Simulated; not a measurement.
# BeS (F-43m) at temperature and pressure

Aim: how pressure changes the thermal expansion of BeS.

Method: DFT RPBE, scalar-relativistic, plane waves, PAW.

The database entry behind the starting cell differs from later determinations by our own check (0.1 to 0.3 % short, probably kX units), so it need not match the best structure at ambient conditions.

**1. The starting structure**

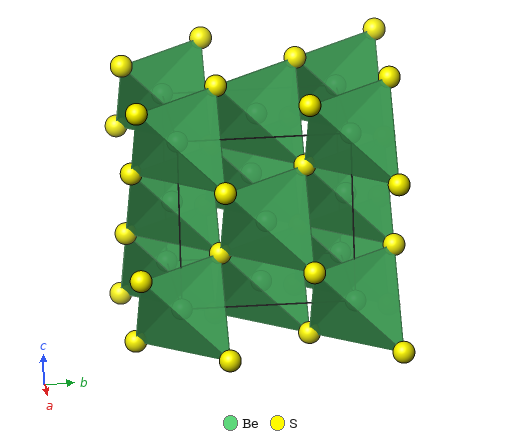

The starting structure, seen slightly off an axis (beryllium green, sulfur yellow). This picture shows the conventional cell, with its axes. Some periodic images of atoms are drawn too.

**2. A first coarse run**

A cheap single point shows whether the cell is a metal or an insulator and how far it is from rest; that sets the k-mesh and the occupations of what follows.

File input.yaml:

```yaml
crystal:
  lattice:
    - [0.0, 2.425, 2.425]
    - [2.425, 0.0, 2.425]
    - [2.425, 2.425, 0.0]
  atoms:
    - { symbol: Be, position: [0.0, 0.0, 0.0] }
    - { symbol: S, position: [0.25, 0.25, 0.25] }
kpoints:
  mp_grid: { grid: [6, 6, 6] }
hamiltonian:
  xc: rpbe
scf:
  occupations: { method: gaussian, width: 0.1 }
output:
  forces: true
  stress: true
  eigenvalues: true
```

On the command line:

```
dft run input.yaml --threads 4 --pin off --max-ram 8192MiB --backend cpu --events-out ev --progress --plain --runs-dir out
```

Numbers of over 12 decimals in the logs are rounded to 6 here.

The program printed:

```text
Engine: dft, aarch64-unknown-linux-gnu
Pseudopotentials: kind: paw
Pseudopotential: Be, paw, valence charge 2, recommended cutoff 420 eV (normal), Be.paw
Pseudopotential: S, paw, valence charge 6, recommended cutoff 420 eV (normal), S.paw
Functional definition: RPBE
  parameter kappa = 0.804
  parameter beta = 0.066725
  exchange = rpbe_x(kappa = kappa, mu = beta*pi^2/3)
  correlation = pbe_c(beta = beta)
Crystal: 2 atoms, lattice volume = 28.521 Å³
Basis set: ecut = 420 eV, 537 PW (Γ), exchange–correlation on 48×48×48 points (8 copies of the dense FFT grid, shifted against one another)
Bands: 8, of which v1, the nominal top of the filled ones, is band 4 counted from 1 (3 counted from 0)
Symmetry: 24 space group operations
Space group: F-43m (ITA 216), of the structure as read, at distance tolerance 3.1e-5 Å
k-points: 16 of 216 (time reversal used)
Non-local potential: Be, projectors of the file, l = 0: 2, l = 1: 2, l = 2: 1
Non-local potential: S, projectors of the file, l = 0: 2, l = 1: 2, l = 2: 2
PAW form: soft (Blöchl's): semilocal exchange-correlation on the pseudo side does not see the compensation charge
PAW frozen core: Be, regenerated for the run's functional, and the local potential with it (the file was generated under x = pbe(κ = 0.804, μ = 0.219515), c = pbe(β = 0.066725))
PAW frozen core: S, regenerated for the run's functional, and the local potential with it (the file was generated under x = pbe(κ = 0.804, μ = 0.219515), c = pbe(β = 0.066725))
PAW one-centre angular grid: Be, 110 points (default); XC on 64 Gauss nodes
PAW one-centre angular grid: S, 110 points (default); XC on 64 Gauss nodes
Initial density: superposition of atomic densities (neutral atoms: chi_scale 0, normalization atom), corrected by the library's trained network
Initial wavefunctions: pseudopotential atomic-orbital guess
Functional: x = rpbe, c = pbe(β = 0.066725)
SCF iter   1: F=—  HF=-1001.293897 eV  |F-HF|=—  |Δ(HF+E_count)|=         —  Δρ=2.32e-3  dr2=1.18e-3  ethr=1.77e-3  ⟨swp⟩=5.1  Hψ=1042  notcnv=0
preconditioner: auto → none  [insulator: Δε(μ)=3.222 eV  Ē_g=12.864 eV  σ=0.100 eV  W_gap=1.00  n_scr=0 (ndim 8)  ℏωp=19.7 eV  f_vac=0.000  D(μ)=0.00/eV (n_scr^D=0)  ε∞_Penn≈3.3]
SCF iter   2: F=—  HF=-1001.293333 eV  |F-HF|=—  |Δ(HF+E_count)|=   5.64e-4  Δρ=1.14e-3  dr2=1.86e-4  ethr=1.48e-5  ⟨swp⟩=1.8  Hψ=284  notcnv=0
SCF iter   3: F=—  HF=-1001.293501 eV  |F-HF|=—  |Δ(HF+E_count)|=   1.68e-4  Δρ=4.09e-4  dr2=3.16e-5  ethr=2.32e-6  ⟨swp⟩=2.6  Hψ=188  notcnv=0
SCF iter   4: F=—  HF=-1001.293587 eV  |F-HF|=—  |Δ(HF+E_count)|=   8.56e-5  Δρ=5.22e-5  dr2=9.20e-7  ethr=3.94e-7  ⟨swp⟩=2.6  Hψ=191  notcnv=0
iter 5 did not close the SCF: its close was put off for the readings that it lacked (scf_convergence_deferred on its scf_iter line)
SCF iter   5: F=-1001.293588 eV  HF=-1001.293588 eV  |F-HF|=3.19e-8  |Δ(HF+E_count)|=   7.38e-7  Δρ=8.48e-6  dr2=1.25e-8  ethr=1.15e-8  ⟨swp⟩=2.0  Hψ=190  notcnv=0
SCF iter   6: F=-1001.293588 eV  HF=-1001.293588 eV  |F-HF|=8.84e-11  |Δ(HF+E_count)|=   3.83e-8  Δρ=4.75e-7  dr2=5.52e-11  ethr=1.56e-10  ⟨swp⟩=2.0  Hψ=433  notcnv=0
SCF 1 converged in 6 iterations: F = -1001.293588 eV  dr2 = 5.52e-11
  greatest PAW one-centre occupation: 0.855 electrons in one spin orbital (limit 2), on the S atom at site 1 (counted from 0), in its partial waves of l = 0
SCF converged after 6 iterations
Free energy (F): -1001.293588 eV
Harris-Foulkes:  -1001.293588 eV  (|F-HF|=8.84e-11)
Internal energy: -1001.293588 eV  (E = F + TS)
E sigma→0 (E₀):  -1001.293588 eV
Fermi energy:    7.034885 eV
--- Per-component energies (eV) ---
  E_band       = 2.245169
  E_kinetic    = 128.288250
  E_local      = -115.106934  (includes V_loc(G=0)·N_el)
  E_nonlocal   = 32.192729
  E_hartree    = 35.793032
  E_xc         = -117.553903
  E_vxc        = -108.754354  (∫ρ·V_xc dr)
  E_paw        = -664.043341  (= ΣΔE_a)
  E_vpaw       = -5.960623  (= ΣTr[D̂ρ^β])
  E_aug_tail   = 0.000001  (compensation charges beyond the density's cutoff)
  E_ewald      = -300.820390
  E_core_change = -0.043034  (= ΣΔE_core)
  E_smearing   = -0.000000  (= −TS)
  E_closure    = 0.000000  (closes the sum)
  Σ components = -1001.293588   (vs F -1001.293588, Δ=0.00e0)
--- Forces (eV/Å), atoms counted from 1 ---
  atom   1  Be     0.00000000    -0.00000000    -0.00000000
  atom   2  S      0.00000000    -0.00000000     0.00000000
  max |Σ_I F_I| component: 3.48e-16 eV/Å
--- Stress (GPa, compression-positive) ---
        3.958993      -0.000000      -0.000000
        0.000000       3.958993       0.000000
       -0.000000       0.000000       3.958993
  P = ⅓ Tr σ = 3.9590 GPa (39.590 kbar)
--- Band table (eV; the first three rows and the last of 16) ---
  k-point 0: bands = ["-8.2627", "5.4215", "5.4215", "5.4215", "11.1369", "11.1369", "11.1369", "11.4615"]
  k-point 1: bands = ["-7.9528", "3.5490", "5.0979", "5.0979", "11.0999", "11.6993", "11.6993", "13.3890"]
  k-point 2: bands = ["-7.1803", "0.8885", "4.5969", "4.5969", "11.0168", "12.1203", "12.1203", "15.9619"]
  k-point 15: bands = ["-6.0757", "0.8342", "2.0239", "2.2593", "10.6642", "12.1363", "15.5224", "15.9159"]
```

Elapsed: 0.26 s, on 4 threads of Arm Neoverse V2, shared host; peak memory 0.25 GiB.

A gap read on the k-mesh alone can miss the band edges.

Numbers from this step:

```yaml
pressure: 3.959 GPa
gap_on_the_k_mesh: 3.227 eV
volume_per_atom: 14.26 Å³
```

The start is under 4.0 GPa at this level and looks like an insulator or semiconductor on this mesh.

**3. Finding the static equilibrium**

Phonons are second derivatives about a minimum, so cell and atoms are relaxed first, inside the symmetry of the start.

input.yaml, the sections that differ from step 2:

```yaml
kpoints:
  mp_grid: { grid: [8, 8, 8] }
scf:
  occupations: { method: gaussian, width: 0.02 }
relax:
  adjacent_minimum: "off"
  f_tol: 0.005
  max_steps: 80
  cell: { stress_tol: 0.05 }
# crystal, hamiltonian, output: as in step 2
```

The program printed:

```text
[...]
Crystal: 2 atoms, lattice volume = 28.521 Å³
Basis set: ecut = 420 eV, 537 PW (Γ), exchange–correlation on 48×48×48 points (8 copies of the dense FFT grid, shifted against one another)
Bands: 8, of which v1, the nominal top of the filled ones, is band 4 counted from 1 (3 counted from 0)
Symmetry: 24 space group operations
[...]
k-points: 29 of 512 (time reversal used)
[...]
SCF iter   1: F=—  HF=-1001.296501 eV  |F-HF|=—  |Δ(HF+E_count)|=         —  Δρ=2.29e-3  dr2=1.15e-3  ethr=1.77e-3  ⟨swp⟩=5.4  Hψ=1930  notcnv=0
[...]
SCF iter   6: F=-1001.296131 eV  HF=-1001.296131 eV  |F-HF|=1.20e-10  |Δ(HF+E_count)|=   3.28e-8  Δρ=3.91e-7  dr2=3.41e-11  ethr=1.67e-10  ⟨swp⟩=2.0  Hψ=796  notcnv=0
SCF 1 converged in 6 iterations: F = -1001.296131 eV  dr2 = 3.41e-11
[...]
relax step   1: F+E_penalty+E_count = -1001.29613142 eV  Δ(F+E_penalty+E_count) = +0.000e0 eV  max|allowed force component| = 1.561e-16 eV/Å  Δτ_max = 0.0000 Å  P = +3.921 GPa  Ω = 28.521 Å³  (6 SCF iters, dr2 threshold 1.00e-7 eV, accepted)
Crystal: 2 atoms, lattice volume = 29.199 Å³
[...]
iter 1 solved again at ethr=1.54e-5 eV; its pass at ethr=3.10e-3 eV (dr2=1.23e-3 eV) is discarded
[...]
SCF iter   5: F=-1001.307688 eV  HF=-1001.307688 eV  |F-HF|=1.10e-8  |Δ(HF+E_count)|=   1.08e-6  Δρ=3.47e-6  dr2=3.66e-9  ethr=2.50e-9  ⟨swp⟩=5.6  Hψ=1199  notcnv=0
SCF 2 converged in 5 iterations: F = -1001.307688 eV  dr2 = 3.66e-9
[...]
relax step   2: F+E_penalty+E_count = -1001.30768820 eV  Δ(F+E_penalty+E_count) = -1.156e-2 eV  max|allowed force component| = 1.156e-17 eV/Å  Δτ_max = 0.0000 Å  P = +1.615 GPa  Ω = 29.199 Å³  energy of the carried Pulay correction = -5.957e-5 eV  (5 SCF iters, dr2 threshold 2.00e-7 eV, accepted)
Crystal: 2 atoms, lattice volume = 29.693 Å³
Basis set: ecut = 420 eV, 561 PW (Γ), exchange–correlation on 48×48×48 points (8 copies of the dense FFT grid, shifted against one another)
[...]
SCF iter   5: F=-1001.310238 eV  HF=-1001.310238 eV  |F-HF|=2.83e-9  |Δ(HF+E_count)|=   6.31e-7  Δρ=2.72e-6  dr2=2.29e-9  ethr=2.50e-9  ⟨swp⟩=5.1  Hψ=1186  notcnv=0
SCF 3 converged in 5 iterations: F = -1001.310238 eV  dr2 = 2.29e-9
[...]
relax step   3: F+E_penalty+E_count = -1001.31023800 eV  Δ(F+E_penalty+E_count) = -2.550e-3 eV  max|allowed force component| = 3.701e-17 eV/Å  Δτ_max = 0.0000 Å  P = +0.086 GPa  Ω = 29.693 Å³  energy of the carried Pulay correction = -1.021e-4 eV  (5 SCF iters, dr2 threshold 2.00e-7 eV, accepted)
[...]
relax step   4: F+E_penalty+E_count = -1001.31024341 eV  Δ(F+E_penalty+E_count) = -5.412e-6 eV  max|allowed force component| = 5.204e-17 eV/Å  Δτ_max = 0.0000 Å  P = +0.002 GPa  Ω = 29.721 Å³  energy of the carried Pulay correction = -1.046e-4 eV  (3 SCF iters, dr2 threshold 1.86e-8 eV, accepted)
[...]
SCF iter   1: F=—  HF=-1001.310331 eV  |F-HF|=—  |Δ(HF+E_count)|=         —  Δρ=2.11e-5  dr2=1.88e-8  ethr=9.97e-7  ⟨swp⟩=2.3  Hψ=2548  notcnv=0
eigensolver tolerance schedule: the retry pair's looser diagonalisation over-reported the residual by 4230.13 of it (diagonalisation noise at an unbounded share of the residual, at the tolerance the schedule requests for it); recorded, not acted on — ethr = c·dr2/N_el stays at c = 1.0e-1
[...]
SCF iter   2: F=—  HF=-1001.310360 eV  |F-HF|=—  |Δ(HF+E_count)|=   2.85e-5  Δρ=1.10e-5  dr2=4.67e-9  ethr=2.36e-10  ⟨swp⟩=2.6  Hψ=387  notcnv=0
[...]
SCF iter   4: F=-1001.310360 eV  HF=-1001.310360 eV  |F-HF|=3.15e-11  |Δ(HF+E_count)|=  6.65e-10  Δρ=2.95e-7  dr2=9.71e-12  ethr=1.00e-12  ⟨swp⟩=6.0  Hψ=897  notcnv=0
SCF 5 converged in 4 iterations: F = -1001.310360 eV  dr2 = 9.71e-12
relax step   5: F+E_penalty+E_count = -1001.31035972 eV  Δ(F+E_penalty+E_count) = -1.163e-4 eV  max|allowed force component| = 1.098e-17 eV/Å  Δτ_max = 0.0000 Å  P = +0.007 GPa  Ω = 29.721 Å³  stress off target by 6.54e-3 GPa  SCF on the basis re-selected at this cell (its energy is not comparable with the rows above)  (4 SCF iters)
basis re-selected at this cell: Δ(F+E_penalty+E_count) = -1.163e-4 eV, ΔP = +0.004 GPa vs the last step (what re-selecting the basis moved, of the pressure what is left beyond the Pulay correction that the steps carried, after the strain that the cell walked since its last selection, with what the two solves' SCF thresholds leave and, on support functions, any second-order correction that the steps lacked; it is no m [...]
SCF converged after 4 iterations
Free energy (F): -1001.310360 eV
[...]
Internal energy: -1001.310360 eV  (E = F + TS)
E sigma→0 (E₀):  -1001.310360 eV
Fermi energy:    6.616645 eV
[...]
--- Stress (GPa, compression-positive) ---
        0.006536      -0.000000      -0.000000
       -0.000000       0.006536       0.000000
       -0.000000      -0.000000       0.006536
  P = ⅓ Tr σ = 0.0065 GPa (0.065 kbar)
--- Band table (eV; the first three rows and the last of 29) ---
[...]
--- Relaxed structure (4 steps of the walk, 4 accepted, 1 SCFs on fresh bases) ---
  F+E_penalty+E_count = -1001.31035972 eV   max|allowed force component| = 1.098e-17 eV/Å   (the final SCF, on the basis selected at the relaxed cell)
  cell:  # Å, volume = 29.7209 Å³
    - [0, 2.458541, 2.458541]
    - [2.458541, 0, 2.458541]
    - [2.458541, 2.458541, 0]
  atoms:
    - { symbol: Be, position: [0, 0, 0] }
    - { symbol: S, position: [0.250000, 0.250000, 0.250000] }
```

Elapsed: 1.2 s, on 4 threads; peak memory 0.29 GiB; 3.9 s of CPU time.

The steps of the relaxation:

| step | energy less that of the first step (eV) | largest force component (eV/Å) | pressure (GPa) | volume (Å³) |
| --- | --- | --- | --- | --- |
| 1 | 0.0000 | 0.0000 | 3.92 | 28.52 |
| 2 | -0.0116 | 0.0000 | 1.62 | 29.20 |
| 3 | -0.0141 | 0.0000 | 0.09 | 29.69 |
| 4 | -0.0141 | 0.0000 | 0.00 | 29.72 |
| 5* | -0.0142 | 0.0000 | 0.01 | 29.72 |

Relaxation steps marked * repeat the geometry before them on a plane-wave basis chosen anew for their cell, so energy and pressure can jump there.

The run keeps the 24 symmetry operations that it works with, so distortions that break them were not tested.

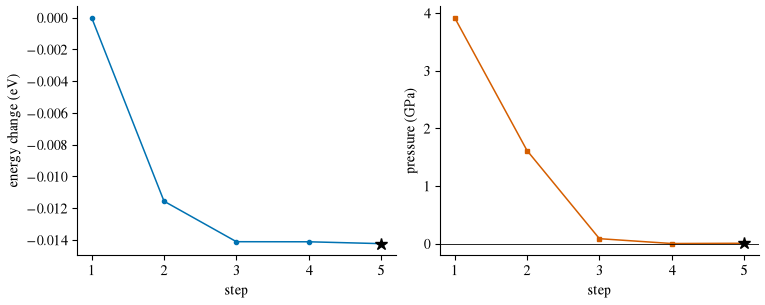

Energy and pressure along the relaxation. Stars mark steps on a basis chosen anew.

| conventional cell, symmetrised | before | after | change |
| --- | --- | --- | --- |
| a (Å) | 4.850 | 4.917 | +1.4 % |
| b (Å) | 4.850 | 4.917 | +1.4 % |
| c (Å) | 4.850 | 4.917 | +1.4 % |
| volume (Å³/atom) | 14.26 | 14.86 | +4.2 % |

Final coordinates:

```
Be S
1.0
     0.00000    2.45854    2.45854
     2.45854    0.00000    2.45854
     2.45854    2.45854    0.00000
Be S
1 1
Cartesian
  0.0000 0.0000 0.0000
  1.2293 1.2293 1.2293
```

This step gave:

```yaml
pressure: 0.006536 GPa
gap_on_the_k_mesh: 3.322 eV
volume_per_atom: 14.86 Å³
```

The relaxation ends with a pressure of 0.01 GPa.

**4. Relaxing to small residual forces and stress**

The thresholds are tightened for a last relaxation ahead of the phonons, and where mesh or smearing change with them the cell follows.

input.yaml, the sections that differ from step 3:

```yaml
crystal:
  lattice:
    - [0.0, 2.4585412168, 2.4585412168]
    - [2.4585412168, 0.0, 2.4585412168]
    - [2.4585412168, 2.4585412168, 0.0]
  atoms:
    - { symbol: Be, position: [0.0, 0.0, 0.0] }
    - { symbol: S, position: [0.25, 0.25, 0.25] }
scf:
  occupations: { method: fixed }
relax:
  adjacent_minimum: "off"
  f_tol: 0.001
  max_steps: 60
  cell: { stress_tol: 0.01 }
# kpoints, hamiltonian, output: as in step 3
```

The program printed:

```text
[...]
Crystal: 2 atoms, lattice volume = 29.721 Å³
Basis set: ecut = 420 eV, 561 PW (Γ), exchange–correlation on 48×48×48 points (8 copies of the dense FFT grid, shifted against one another)
Bands: 8, of which v1, the nominal top of the filled ones, is band 4 counted from 1 (3 counted from 0)
Symmetry: 24 space group operations
[...]
k-points: 29 of 512 (time reversal used)
[...]
P = ⅓ Tr σ = 0.0065 GPa (0.065 kbar)
--- Band table (eV; the first three rows and the last of 29) ---
[...]
--- Relaxed structure (1 steps of the walk, 1 accepted, 1 SCFs on fresh bases) ---
[...]
cell:  # Å, volume = 29.7209 Å³
    - [0.0, 2.4585412168, 2.4585412168]
    - [2.4585412168, 0.0, 2.4585412168]
    - [2.4585412168, 2.4585412168, 0.0]
  atoms:
    - { symbol: Be, position: [0.0, 0.0, 0.0] }
    - { symbol: S, position: [0.250000, 0.250000, 0.250000] }
[key lines of the parts left out:]
SCF converged after 6 iterations
Free energy (F): -1001.310360 eV
Fermi energy:    4.955715 eV
```

Wall time 0.61 s (4 threads); peak memory 0.28 GiB; 1.8 s of CPU time.

Little changed from the start: no atom moved by 0.005 Å and no cell edge by 0.1 %.

Numbers from this step:

```
pressure : 0.006546 GPa
```

The residual pressure is 0.0065 GPa, small enough for phonons.

**5. Relaxation under pressure, pressure 5 GPa**

The study at pressure needs a start near its own equilibrium, so the cell is first relaxed to that pressure.

Edit input.yaml of step 4 so:

```diff
@@ -22,2 +22,2 @@
   max_steps: 60
-  cell: { stress_tol: 0.01 }
+  cell: { stress_tol: 0.05, p_target: 5.0 }
```

The program printed:

```text
[...]
Crystal: 2 atoms, lattice volume = 29.721 Å³
Basis set: ecut = 420 eV, 561 PW (Γ), exchange–correlation on 48×48×48 points (8 copies of the dense FFT grid, shifted against one another)
Bands: 8, of which v1, the nominal top of the filled ones, is band 4 counted from 1 (3 counted from 0)
Symmetry: 24 space group operations
[...]
k-points: 29 of 512 (time reversal used)
[...]
P = ⅓ Tr σ = 4.9931 GPa (49.931 kbar)
--- Band table (eV; the first three rows and the last of 29) ---
[...]
--- Relaxed structure (4 steps of the walk, 4 accepted, 1 SCFs on fresh bases) ---
[...]
cell:  # Å, volume = 28.2294 Å³
    - [0, 2.416705, 2.416705]
    - [2.416705, 0, 2.416705]
    - [2.416705, 2.416705, 0]
  atoms:
    - { symbol: Be, position: [0, 0, 0] }
    - { symbol: S, position: [0.250000, 0.250000, 0.250000] }
[key lines of the parts left out:]
SCF converged after 4 iterations
Free energy (F): -1001.288022 eV
Fermi energy:    5.538712 eV
```

The job ended after 1.3 s (4 threads; peak memory 0.28 GiB).

The steps of the relaxation:

| step | energy less that of the first step (eV) | largest force component (eV/Å) | pressure (GPa) | volume (Å³) |
| --- | --- | --- | --- | --- |
| 1 | 0.0000 | 0.0000 | 0.01 | 29.72 |
| 2 | 0.0097 | 0.0000 | 3.21 | 28.72 |
| 3 | 0.0233 | 0.0000 | 5.13 | 28.19 |
| 4 | 0.0222 | 0.0000 | 5.00 | 28.23 |
| 5* | 0.0223 | 0.0000 | 4.99 | 28.23 |

Relaxation steps marked * repeat the geometry before them on a plane-wave basis chosen anew for their cell, so energy and pressure can jump there.

Forces are held to the 24 operations that the run works with; a distortion that breaks them can't arise in this run.

| conventional cell, symmetrised | before | after | change |
| --- | --- | --- | --- |
| a (Å) | 4.917 | 4.833 | -1.7 % |
| b (Å) | 4.917 | 4.833 | -1.7 % |
| c (Å) | 4.917 | 4.833 | -1.7 % |
| volume (Å³/atom) | 14.86 | 14.11 | -5.0 % |

The relaxed structure:

```xyz
2
Lattice="0.0000 2.4167 2.4167 2.4167 0.0000 2.4167 2.4167 2.4167 0.0000" Properties=species:S:1:pos:R:3 pbc="T T T"
Be    0.0000    0.0000    0.0000
S     1.2084    1.2084    1.2084
```

Numbers from this step:

| Property | Result |
| --- | --- |
| pressure | 4.993 GPa |
| gap on the k-mesh | 3.203 eV |
| volume per atom | 14.11 Å³ |

(Part 1 of 3 ends here.)

[Logs are printed without paths, hosts, clocks, repeated set-up lines and the standing remarks that a program may print on its own settings, such as how far it seeks lower states.]

[Hosts, paths, dates, database ids (printed as entryN), source tags and the programs' standing remarks are cut or masked in the printed files.]

[A step with changed settings may run another functional than the one named; its input shows which.]
